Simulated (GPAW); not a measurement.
# Trilayer T-SnS2: surface electronic structure

How far below the vacuum do the levels of trilayer T-SnS2 lie, and where along the normal do they sit? Spin–orbit coupling is left out of the bands unless a step names it.

Program: GPAW 26.7.0. Level of theory: DFT, PBEsol, PAW datasets of GPAW, plane waves, scalar-relativistic. Results are calculated unless marked as measured.

## (1) The structure

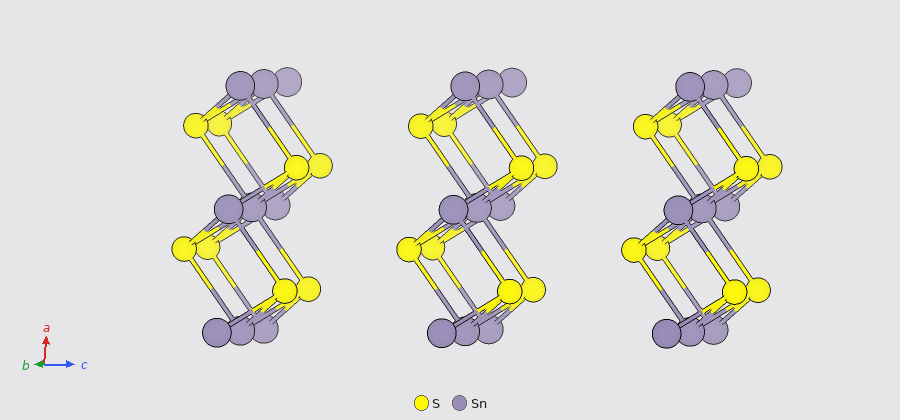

The cell as given, from the side, with the c axis across the page (sulfur yellow, tin purple). 2×2×1 cells are drawn. Some periodic images of atoms are drawn too.

The cell holds 9 atoms: 6 S and 3 Sn. Cell: a = 3.639 Å, b = 3.639 Å, c = 29.670 Å, α = 90.0°, β = 90.0°, γ = 120.0°. It derives from SnS2. How the cell was made: sheets cut from a layered crystal; 3 sheets. Regions: L1, 1 atom (1 S); L2, 1 atom (1 Sn); L3, 1 atom (1 S); mid, 1 atom (1 Sn); rest, 5 atoms (4 S and 1 Sn). Vacuum lies along c.

Coordinates:

```xyz
9
Lattice="3.6390 0.0000 0.0000 -1.8195 3.1515 0.0000 0.0000 0.0000 29.6700" Properties=species:S:1:pos:R:3
S     0.0000    2.1010   22.1700
Sn    0.0000    0.0000   20.7030
S     1.8195    1.0505   19.2360
S     0.0000    2.1010   16.3020
Sn    0.0000    0.0000   14.8350
S     1.8195    1.0505   13.3680
S     0.0000    2.1010   10.4340
Sn    0.0000    0.0000    8.9670
S     1.8195    1.0505    7.5000
```

## (2) Relaxation

The cut or typed positions aren't at rest, and spectra shift with geometry, so the relaxation comes first.

File run.py:

```python
import json
import numpy as np
from ase import Atoms
from ase.parallel import paropen
from gpaw import GPAW, PW, FermiDirac, Mixer, MixerDif, setup_paths
from ase.constraints import FixAtoms
from ase.optimize import BFGS

setup_paths.insert(0, '.')
atoms = Atoms(['S', 'Sn', 'S', 'S', 'Sn', 'S', 'S', 'Sn', 'S'],
              cell=[[3.639, 0.0, 0.0], [-1.8195, 3.151466, 0.0], [0.0, 0.0, 29.67]],
              scaled_positions=[[0.333333, 0.666667, 0.747219], [0.0, 0.0, 0.697776], [0.666667, 0.333333, 0.648332], [0.333333, 0.666667, 0.549444], [0.0, 0.0, 0.5], [0.666667, 0.333333, 0.450556], [0.333333, 0.666667, 0.351668], [0.0, 0.0, 0.302224], [0.666667, 0.333333, 0.252781]],
              pbc=(True, True, True))
params = dict(mode=PW(420),
              xc='PBEsol',
              kpts={'size': (6, 6, 1), 'gamma': True},
              occupations=FermiDirac(0.02),
              nbands=-9,
              maxiter=200,
              txt='gs.txt',
              mixer=Mixer(0.05, 8, 80))
atoms.calc = calc = GPAW(**params)
opt = BFGS(atoms, trajectory='relax.traj', logfile='relax.log')
done = opt.run(fmax=0.03, steps=45)
atoms.get_potential_energy()
ef = calc.get_fermi_level()
nk, ns = len(calc.get_ibz_k_points()), calc.get_number_of_spins()
out = dict(free=atoms.get_potential_energy(force_consistent=True), ef=ef, nel=calc.get_number_of_electrons(), cell=atoms.cell[:], frac=atoms.get_scaled_positions(wrap=False),
           eig=[[calc.get_eigenvalues(k, s) for k in range(nk)] for s in range(ns)], forces=atoms.get_forces(apply_constraint=False), done=bool(done))
out['v'] = calc.get_electrostatic_potential().mean(axis=(0, 1))
with paropen('out.json', 'w') as f:
    json.dump(out, f, default=lambda a: a.tolist())
```

Launch:

```sh
> gpaw-setup -f PBEsol S > setup.log
> gpaw-setup -f PBEsol Sn > setup.log
> OMP_NUM_THREADS=1 mpirun -n 4 gpaw python run.py > run.log
```

Numbers of over 12 decimals in the logs are rounded to 6 here.

Log:

```text
__  _  _
 | _ |_)|_||  |
 |__||  | ||/\| - 26.7.0

units:  Angstrom and eV
cores:  4
OpenMP: True

Versions:

Paths:

Git-hashes:

OMP_NUM_THREADS: 1

Environment variables:
  GPAW_CPUPY:          False
  GPAW_DEBUG:          False
  GPAW_MPI_BACKEND:    cgpaw
  GPAW_MPI_OPTIONS:    None
  GPAW_NO_C_EXTENSION: False
  GPAW_NO_GPU_MPI:     False
  GPAW_TRACE:          False
  GPAW_USE_GPUS:       False

Input parameters:
  mode=PW(ecut=420.0),
  kpts=MonkhorstPack(size=(6, 6, 1), gamma=True),
  maxiter=200,
  mixer=Pulay(name='pulay', nmaxold=8, beta=0.05, weight=80, sigma=0.015, g_ss=None),
  nbands=-9,
  occupations=Occupations(name='fermi-dirac', width=0.02, fixmagmom=False),
  xc=XC(name='PBEsol')

Diagonalizing LCAO Hamiltonian
Converting LCAO to pw mode

         S

       Sn
            S

         S

       Sn
            S

         S

       Sn

            S

Atoms  # Å, Bohr magnetons
|   | symbol |         x |        y |         z |    initial magnetic moments |
|---|--------|-----------|----------|-----------|-----------------------------|
| 0 |      S | -0.000002 | 2.100978 | 22.169988 | ( 0.0000,  0.0000,  0.0000) |
| 1 |     Sn |  0.000000 | 0.000000 | 20.703014 | ( 0.0000,  0.0000,  0.0000) |
| 2 |      S |  1.819502 | 1.050488 | 19.236010 | ( 0.0000,  0.0000,  0.0000) |
| 3 |      S | -0.000002 | 2.100978 | 16.302003 | ( 0.0000,  0.0000,  0.0000) |
| 4 |     Sn |  0.000000 | 0.000000 | 14.835000 | ( 0.0000,  0.0000,  0.0000) |
| 5 |      S |  1.819502 | 1.050488 | 13.367997 | ( 0.0000,  0.0000,  0.0000) |
| 6 |      S | -0.000002 | 2.100978 | 10.433990 | ( 0.0000,  0.0000,  0.0000) |
| 7 |     Sn |  0.000000 | 0.000000 |  8.966986 | ( 0.0000,  0.0000,  0.0000) |
| 8 |      S |  1.819502 | 1.050488 |  7.500012 | ( 0.0000,  0.0000,  0.0000) |

Unit cell  # Å
| periodic |         x |        y |         z |   lengths |     angles |
|----------|-----------|----------|-----------|-----------|------------|
|      yes |  3.639000 | 0.000000 |  0.000000 |  3.639000 |  90.000000 |
|      yes | -1.819500 | 3.151466 |  0.000000 |  3.639000 |  90.000000 |
|      yes |  0.000000 | 0.000000 | 29.670000 | 29.670000 | 120.000003 |

Number of symmetries: 2
Symmetry operations  # r_c * U_cc + t_c -> r_c
|   | kind |            matrix            |
|---|------|------------------------------|
| 0 |  E   |  1, 0, 0,  0, 1, 0,  0, 0, 1 |
| 1 |  i   | -1, 0, 0,  0,-1, 0,  0, 0,-1 |

BZ-sampling:
  Number of BZ points: 36
  Number of IBZ points: 20

  Monkhorst-Pack size: [6, 6, 1]
  Monkhorst-Pack shift: [0.083333, 0.083333, 0.0]

K-points  # in reciprocal-cell coordinates
|     |                                coordinates |     weight |
|-----|--------------------------------------------|------------|
|   0 | (  0.00000000,   0.00000000,   0.00000000) | 0.02777778 |
|   1 | (  0.00000000,   0.16666667,   0.00000000) | 0.05555556 |
|   2 | (  0.00000000,   0.33333333,   0.00000000) | 0.05555556 |
|   3 | (  0.00000000,   0.50000000,   0.00000000) | 0.02777778 |
|   4 | (  0.16666667,  -0.33333333,   0.00000000) | 0.05555556 |
|   5 | (  0.16666667,  -0.16666667,   0.00000000) | 0.05555556 |
|   6 | (  0.16666667,   0.00000000,   0.00000000) | 0.05555556 |
|   7 | (  0.16666667,   0.16666667,   0.00000000) | 0.05555556 |
|   8 | (  0.16666667,   0.33333333,   0.00000000) | 0.05555556 |
|   9 | (  0.16666667,   0.50000000,   0.00000000) | 0.05555556 |
| ... |                                            |            |
|  19 | (  0.50000000,   0.50000000,   0.00000000) | 0.02777778 |

Plane wave coefficients: 6714
Cutoff: 420.0 eV

Spin-components: 1 (collinear spins)
Bands:           48
Projectors:      48
Spin-degeneracy: 2
Datatype:        complex128

  Storage: CPU
  Wave functions: 100_500_480 bytes (25_125_120 per core)
  Projectors: 60_719_040 bytes (15_179_760 per core)

Parallelization:
  kpt:    4
  domain: 1
  band:   1

Density:
  Valence electrons: 78.0
  Components: 1
  Grid points: [ 18  18 144]
  Charge: 0.0  # |e|

Potential:
  Grid points: [ 18  18 144]

species:
  S:
    name:    Sulfur
    Z:       16.0
    valence: 6
    core:    10
    charge:  0.0  # [|e|]
    compensation charges:
      type: gauss
      rc: 0.24  # [Å]
      lmax: 2
    cutoffs:
      filter: 1.77  # [Å]
      core: 1.66  # [Å]
    projectors
    | kind |    occ | energy [eV] | rcut [Å] |
    |------|--------|-------------|----------|
    |   3s |  2.000 |     -17.192 |    0.974 |
    |   3p |  4.000 |      -6.978 |    0.979 |
    |    s |        |      10.020 |    0.974 |
    |    p |        |      20.234 |    0.979 |
    |    d |        |       0.000 |    0.900 |

    Using partial waves for S as LCAO basis

  Sn:
    name:    Tin
    Z:       50.0
    valence: 14
    core:    36
    charge:  0.0  # [|e|]
    compensation charges:
      type: gauss
      rc: 0.38  # [Å]
      lmax: 2
    cutoffs:
      filter: 2.23  # [Å]
      core: 2.35  # [Å]
    projectors
    | kind |    occ | energy [eV] | rcut [Å] |
    |------|--------|-------------|----------|
    |   5s |  2.000 |     -10.584 |    1.201 |
    |   5p |  2.000 |      -3.711 |    1.270 |
    |   4d | 10.000 |     -25.798 |    1.185 |
    |    s |        |      16.628 |    1.201 |
    |    p |        |      23.501 |    1.270 |
    |    d |        |       1.413 |    1.185 |

    Using partial waves for Sn as LCAO basis

Reference energy: -568848.906015  # eV

eigensolver:
  PPCG
  Converge bands: occupied
  niter=2

density mixing:
  Pulay-Mixer
  Linear mixing parameters: 0.05
  Old densities: 8
  Fourier metric: weight=80, sigma=0.015

occupation numbers:
  Fermi-Dirac:
    width: 0.0200  # eV

poisson solver:
  ecut: 3360.0  # eV

xc functional:
  name: PBEsol with 2 nearest neighbor stencil

Initialization done in: 3.722 s

convergence criteria:
- Maximum [total energy] change in last 3 cyles: 0.0005 eV / valence electron
- Maximum integral of absolute [dens]ity change: 0.0001 electrons / valence electron
- Maximum integral of absolute [eigenst]ate change: 4e-08 eV^2 / valence electron
maximum number of iterations: 200

SCF iterations
|iter     |     time |      energy | eigst |  dens |
|---------|----------|-------------|-------|-------|
|iter:   1|       0s |  -44.209058 | +0.24 |       |
|iter:   2|       2s |  -44.076598 | -1.14 | -1.14 |
|iter:   3|       4s |  -43.438734 | -1.79 | -1.21 |
|iter:   4|       7s |  -43.165889 | -1.42 | -1.34 |
|iter:   5|       9s |  -43.057921 | -2.05 | -1.63 |
|iter:   6|      11s |  -43.134697 | -1.98 | -1.83 |
|iter:   7|      13s |  -43.066083 | -2.67 | -1.94 |
[...]
|   | symbol |         x |         y |         z |    initial magnetic moments |
|---|--------|-----------|-----------|-----------|-----------------------------|
| 0 |      S |  0.000000 |  2.100977 | 22.171161 | ( 0.0000,  0.0000,  0.0000) |
| 1 |     Sn |  0.000000 | -0.000000 | 20.703376 | ( 0.0000,  0.0000,  0.0000) |
| 2 |      S |  1.819499 |  1.050489 | 19.234961 | ( 0.0000,  0.0000,  0.0000) |
| 3 |      S | -0.000002 |  2.100978 | 16.303024 | ( 0.0000,  0.0000,  0.0000) |
| 4 |     Sn |  0.000000 |  0.000000 | 14.835000 | ( 0.0000,  0.0000,  0.0000) |
| 5 |      S |  1.819502 |  1.050488 | 13.366976 | ( 0.0000,  0.0000,  0.0000) |
| 6 |      S |  0.000001 |  2.100977 | 10.435039 | ( 0.0000,  0.0000,  0.0000) |
| 7 |     Sn | -0.000000 |  0.000000 |  8.966624 | ( 0.0000,  0.0000,  0.0000) |
| 8 |      S |  1.819500 |  1.050489 |  7.498839 | ( 0.0000,  0.0000,  0.0000) |

Unit cell  # Å
| periodic |         x |        y |         z |   lengths |     angles |
|----------|-----------|----------|-----------|-----------|------------|
|      yes |  3.639000 | 0.000000 |  0.000000 |  3.639000 |  90.000000 |
|      yes | -1.819500 | 3.151466 |  0.000000 |  3.639000 |  90.000000 |
|      yes |  0.000000 | 0.000000 | 29.670000 | 29.670000 | 120.000003 |

Initialization done in: 0.471 s

convergence criteria:
- Maximum [total energy] change in last 3 cyles: 0.0005 eV / valence electron
- Maximum integral of absolute [dens]ity change: 0.0001 electrons / valence electron
- Maximum integral of absolute [eigenst]ate change: 4e-08 eV^2 / valence electron
maximum number of iterations: 200

SCF iterations
|iter     |     time |      energy | eigst |  dens |
|---------|----------|-------------|-------|-------|
|iter:   1|      30s |  -43.054623c| -4.38 |       |
|iter:   2|      33s |  -43.054299c| -5.40 | -3.25 |
|iter:   3|      35s |  -43.054099c| -4.91 | -3.46 |
|iter:   4|      37s |  -43.054067c| -5.64 | -3.73 |
|iter:   5|      39s |  -43.054031c| -5.56 | -3.99 |
|iter:   6|      41s |  -43.054018c| -6.35 | -4.01c|
|iter:   7|      44s |  -43.054016c| -6.74 | -4.23c|
|iter:   8|      46s |  -43.054015c| -7.16 | -4.34c|
|iter:   9|      47s |  -43.054015c| -7.83c| -4.77c|

Converged in 9 steps
SCF loop duration: 18.437 s (2.049 s/step)
Energy contributions relative to reference atoms: (reference = -568848.906015)

Energy contributions:
  Kinetic:          63.517389
  Coulomb:         -58.044872
  Zero:              0.156091
  External:          0.000000
  Xc:              -48.682624
  Entropy:          -0.000000
  Spinorbit:         0.000000
  ----------------------------
  Free energy:     -43.054015
  Extrapolated:    -43.054015

dipole moment: (-6.061371, -10.498601, 0.000669)  # |e|*Ang

Fermi level: 0.900
Eigenvalues  # (at kpt = [0.000, 0.000, 0.000])
| band index |      eig [eV] | occ [0-2] |
|------------|---------------|-----------|
[...]
|        ... |               |           |
[...]
Gap: 1.497 eV
Transition (v -> c):
  (s=0, k=5, n=38, [0.17, -0.17, 0.00]) -> (s=0, k=3, n=39, [0.00, 0.50, 0.00])
Direct/indirect transitions are different
Direct gap: 1.715 eV
Transition at: (s=0, k=3, n=38, [0.00, 0.50, 0.00])

Forces  # eV/Ang
|        x |        y |        z |
|----------|----------|----------|
|  0.00001 | -0.00001 |  0.08102 |  # S    0
| -0.00000 |  0.00000 |  0.01999 |  # Sn   1
|  0.00000 |  0.00000 | -0.04983 |  # S    2
|  0.00001 | -0.00000 |  0.05966 |  # S    3
|  0.00000 |  0.00000 |  0.00000 |  # Sn   4
| -0.00001 |  0.00000 | -0.05966 |  # S    5
| -0.00000 | -0.00000 |  0.04983 |  # S    6
[...]
Force computation time: 0.337  # s

         S

       Sn
            S

         S

       Sn
            S

         S

       Sn

            S

Atoms  # Å, Bohr magnetons
|   | symbol |         x |         y |         z |    initial magnetic moments |
|---|--------|-----------|-----------|-----------|-----------------------------|
| 0 |      S |  0.000002 |  2.100976 | 22.179329 | ( 0.0000,  0.0000,  0.0000) |
| 1 |     Sn | -0.000000 |  0.000000 | 20.705439 | ( 0.0000,  0.0000,  0.0000) |
| 2 |      S |  1.819498 |  1.050490 | 19.229723 | ( 0.0000,  0.0000,  0.0000) |
| 3 |      S | -0.000001 |  2.100978 | 16.309141 | ( 0.0000,  0.0000,  0.0000) |
| 4 |     Sn |  0.000000 |  0.000000 | 14.835000 | ( 0.0000,  0.0000,  0.0000) |
| 5 |      S |  1.819501 |  1.050488 | 13.360859 | ( 0.0000,  0.0000,  0.0000) |
| 6 |      S |  0.000002 |  2.100976 | 10.440277 | ( 0.0000,  0.0000,  0.0000) |
| 7 |     Sn |  0.000000 | -0.000000 |  8.964561 | ( 0.0000,  0.0000,  0.0000) |
| 8 |      S |  1.819498 |  1.050490 |  7.490671 | ( 0.0000,  0.0000,  0.0000) |

Unit cell  # Å
| periodic |         x |        y |         z |   lengths |     angles |
|----------|-----------|----------|-----------|-----------|------------|
|      yes |  3.639000 | 0.000000 |  0.000000 |  3.639000 |  90.000000 |
|      yes | -1.819500 | 3.151466 |  0.000000 |  3.639000 |  90.000000 |
|      yes |  0.000000 | 0.000000 | 29.670000 | 29.670000 | 120.000003 |

Initialization done in: 0.463 s

convergence criteria:
- Maximum [total energy] change in last 3 cyles: 0.0005 eV / valence electron
- Maximum integral of absolute [dens]ity change: 0.0001 electrons / valence electron
- Maximum integral of absolute [eigenst]ate change: 4e-08 eV^2 / valence electron
maximum number of iterations: 200

SCF iterations
|iter     |     time |      energy | eigst |  dens |
|---------|----------|-------------|-------|-------|
|iter:   1|      50s |  -43.072938c| -2.93 |       |
|iter:   2|      52s |  -43.063952c| -3.95 | -2.54 |
|iter:   3|      54s |  -43.058152c| -3.45 | -2.73 |
|iter:   4|      56s |  -43.056983c| -4.06 | -2.97 |
|iter:   5|      58s |  -43.055608c| -4.02 | -3.18 |
|iter:   6|      60s |  -43.055161c| -4.84 | -3.25 |
|iter:   7|      62s |  -43.055117c| -5.06 | -3.48 |
|iter:   8|      64s |  -43.055072c| -5.52 | -3.52 |
|iter:   9|      66s |  -43.055065c| -6.34 | -3.97 |
|iter:  10|      68s |  -43.055063c| -6.56 | -4.09c|
|iter:  11|      70s |  -43.055061c| -7.02 | -4.29c|
|iter:  12|      72s |  -43.055061c| -7.58c| -4.75c|

Converged in 12 steps
SCF loop duration: 23.955 s (1.996 s/step)
Energy contributions relative to reference atoms: (reference = -568848.906015)

Energy contributions:
  Kinetic:          61.894773
  Coulomb:         -56.746694
  Zero:              0.161530
  External:          0.000000
  Xc:              -48.364670
  Entropy:          -0.000000
  Spinorbit:         0.000000
  ----------------------------
  Free energy:     -43.055061
  Extrapolated:    -43.055061

dipole moment: (-6.061640, -10.499068, 0.000349)  # |e|*Ang

Fermi level: 0.740
Eigenvalues  # (at kpt = [0.000, 0.000, 0.000])
| band index |      eig [eV] | occ [0-2] |
|------------|---------------|-----------|
[...]
|        ... |               |           |
[...]
|         40 |         2.588 |     0.000 |
|         41 |         3.025 |     0.000 |
|         42 |         3.662 |     0.000 |
|         43 |         3.697 |     0.000 |
|         44 |         3.717 |     0.000 |
|         45 |         5.250 |     0.000 |
|         46 |         5.250 |     0.000 |
|         47 |         5.350 |     0.000 |

Gap: 1.471 eV
Transition (v -> c):
  (s=0, k=6, n=38, [0.17, 0.00, 0.00]) -> (s=0, k=19, n=39, [0.50, 0.50, 0.00])
Direct/indirect transitions are different
Direct gap: 1.693 eV
Transition at: (s=0, k=19, n=38, [0.50, 0.50, 0.00])

Forces  # eV/Ang
|        x |        y |        z |
|----------|----------|----------|
[...]
|  0.00001 | -0.00000 |  0.00926 |  # Sn   1
| -0.00000 |  0.00000 |  0.02671 |  # S    2
|  0.00000 | -0.00000 | -0.01155 |  # S    3
|  0.00000 |  0.00000 |  0.00000 |  # Sn   4
| -0.00000 |  0.00000 |  0.01155 |  # S    5
|  0.00000 | -0.00000 | -0.02671 |  # S    6
| -0.00001 |  0.00000 | -0.00926 |  # Sn   7
|  0.00004 | -0.00002 | -0.00224 |  # S    8

Force computation time: 0.337  # s
```

It took 80 s on 4 MPI ranks of Intel Xeon Platinum 8488C (Sapphire Rapids), shared host; 5.3 min of CPU time.

Relaxation path:

| step | energy less that of the first step (eV) | largest force (eV/Å) |
| --- | --- | --- |
| 1 | 0.0000 | 0.0821 |
| 2 | -0.0004 | 0.0810 |
| 3 | -0.0015 | 0.0267 |

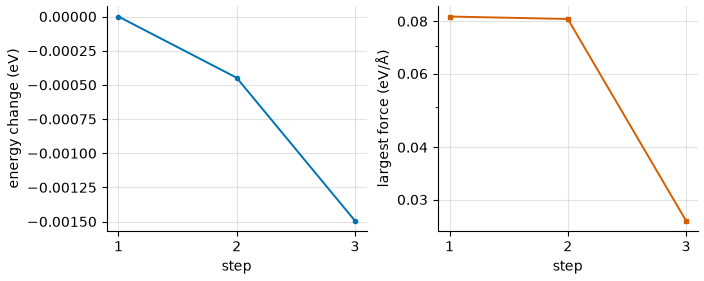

Energy and largest force along the relaxation.

Final coordinates:

```cif
data_structure
_symmetry_space_group_name_H-M 'P 1'
_symmetry_Int_Tables_number 1
_cell_length_a 3.6390
_cell_length_b 3.6390
_cell_length_c 29.6700
_cell_angle_alpha 90.000
_cell_angle_beta 90.000
_cell_angle_gamma 120.000
_cell_volume 340.26
loop_
_atom_site_label
_atom_site_type_symbol
_atom_site_fract_x
_atom_site_fract_y
_atom_site_fract_z
_atom_site_occupancy
S1 S 0.33333 0.66667 0.74753 1
Sn2 Sn 0.00000 0.00000 0.69786 1
S3 S 0.66667 0.33333 0.64812 1
S4 S 0.33333 0.66667 0.54968 1
Sn5 Sn 0.00000 0.00000 0.50000 1
S6 S 0.66667 0.33333 0.45032 1
S7 S 0.33333 0.66667 0.35188 1
Sn8 Sn 0.00000 0.00000 0.30214 1
S9 S 0.66667 0.33333 0.25247 1
```

A gap read on the k-mesh alone can miss the band edges.

This step gave:

| Property | Result |
| --- | --- |
| free energy | -43.06 eV |
| Fermi energy | 0.7403 eV |
| gap on the k-mesh | 1.471 eV |
| ionisation potential, upper face | 6.685 eV |
| upper vacuum level less the lowest empty level (Kohn–Sham affinity) | 5.214 eV |
| ionisation potential, lower face | 6.685 eV |

(Part 1 of 3 ends here.)

[Logs are printed without paths, hosts, clocks, repeated set-up lines and the standing remarks that a program may print on its own settings, such as how far it seeks lower states.]

[Hosts, paths, dates, database ids (printed as entryN), source tags and the programs' standing remarks are cut or masked in the printed files.]

[Maps of the electrostatic potential energy from the unnamed code leave out the sawtooth potential of an applied field or a dipole correction, so their vacuum need not be flat; work functions include it.]
